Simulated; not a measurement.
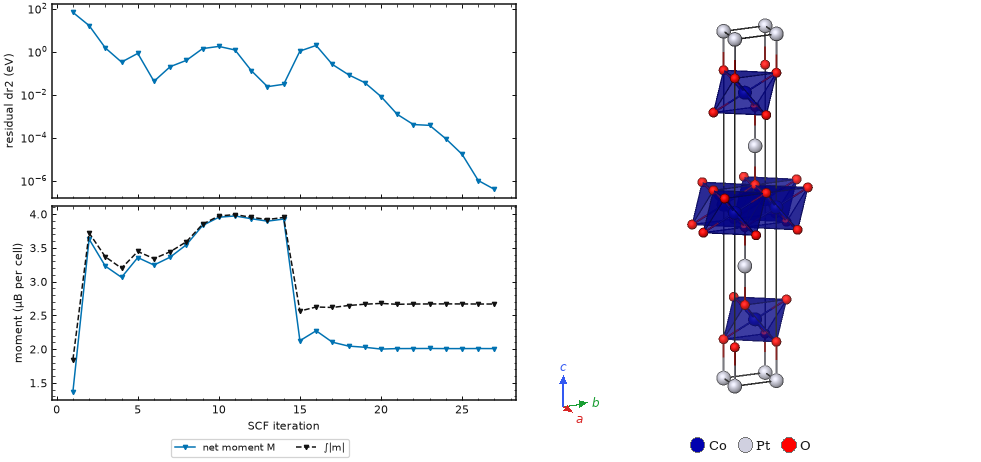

Beside the plot: the structure in its conventional cell.

The plot shows the SCF iterations of a calculation: density residual dr2, magnetic moments. dr2 is the charge part; the magnetisation has a residual of its own.

- system: CoPtO₂ (R-3m, 4 atoms in the cell)
- method: unnamed code, DFT r2SCAN+U, scalar-relativistic, plane waves, PAW; cutoff 500 eV, 18×18×18 k-mesh, Gaussian smearing of 0.1 eV, collinear spins, U = 3.32 eV on Co d

> Was self-consistency reached?

It was still iterating, at step 27, when the time limit ended it. The residual is still falling at the last step (down to 4 × 10⁻⁷). The program keeps the magnetisation out of the quasi-Newton mixer until iteration 11 and then restarts the mixer with it.

> Read the residual at the first and at the last step drawn.

It starts near 70 and ends near 4 × 10⁻⁷ eV.

> What happens to the magnetisation?

The net moment goes from 1.4 to 2.0 μB per cell, with excursions between 1.4 and 4.0 on the way, though in an unconverged run this needn't be final.
